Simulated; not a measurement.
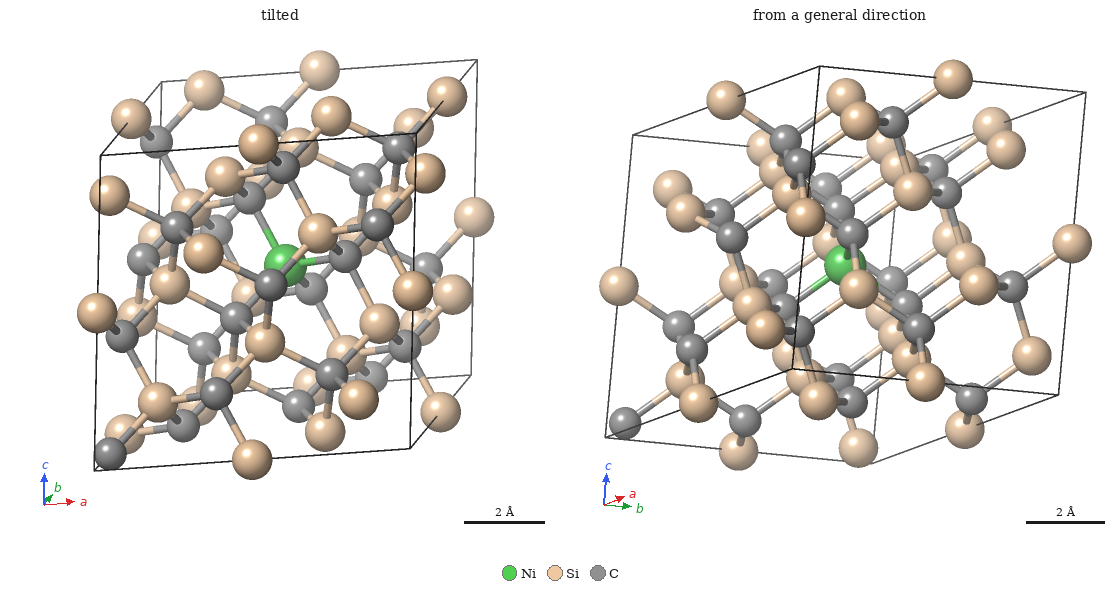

A ball-and-stick rendering, viewed slightly off an axis and from a general direction. The frame is the supercell; atoms at its boundary are shown with their periodic copies. The host is SiC, in a cell of 48 sites, and the cell carries a charge of +1.

Q: Describe the defect.

A: Nickel on a silicon site (a substitutional impurity). It is bonded to four C in a tetrahedral arrangement at about 1.9 Å.

Electronic-structure method: DFT PBE, scalar-relativistic, plane waves, PAW. Parameters: a kinetic-energy cutoff of 420 eV, a 2×2×2 k-point mesh, Gaussian smearing of 0.01 eV, collinear spins.

Q: Does the defective cell carry a moment?

A: Yes, 1.0 μB in the cell.

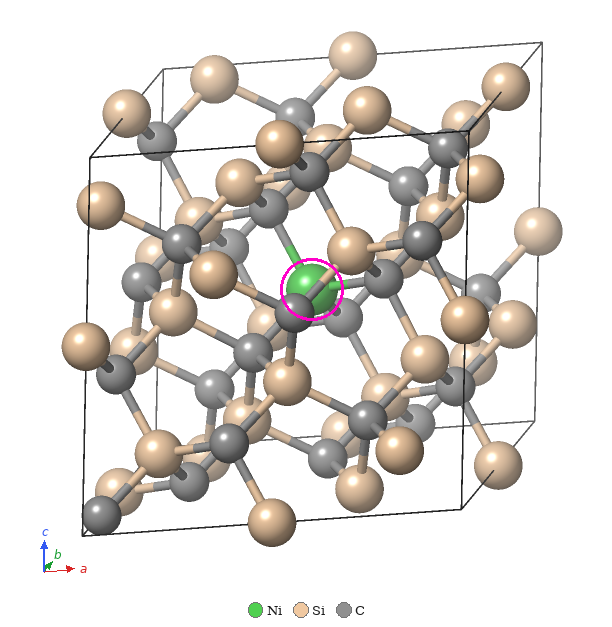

The same cell with a ring at the defect's site.

The atoms were relaxed in the host's cell with DFT PBE, scalar-relativistic, plane waves, PAW.

Cost: the PBE relaxation behind this (48 atoms in its input) needed 21 s (wall time) on 4 threads (processor not recorded). The command was `dft run input.yaml --threads 4 --pin off --max-ram 6144MiB --backend cpu --events-out ev --progress --plain --runs-dir out`. The program was a development build.
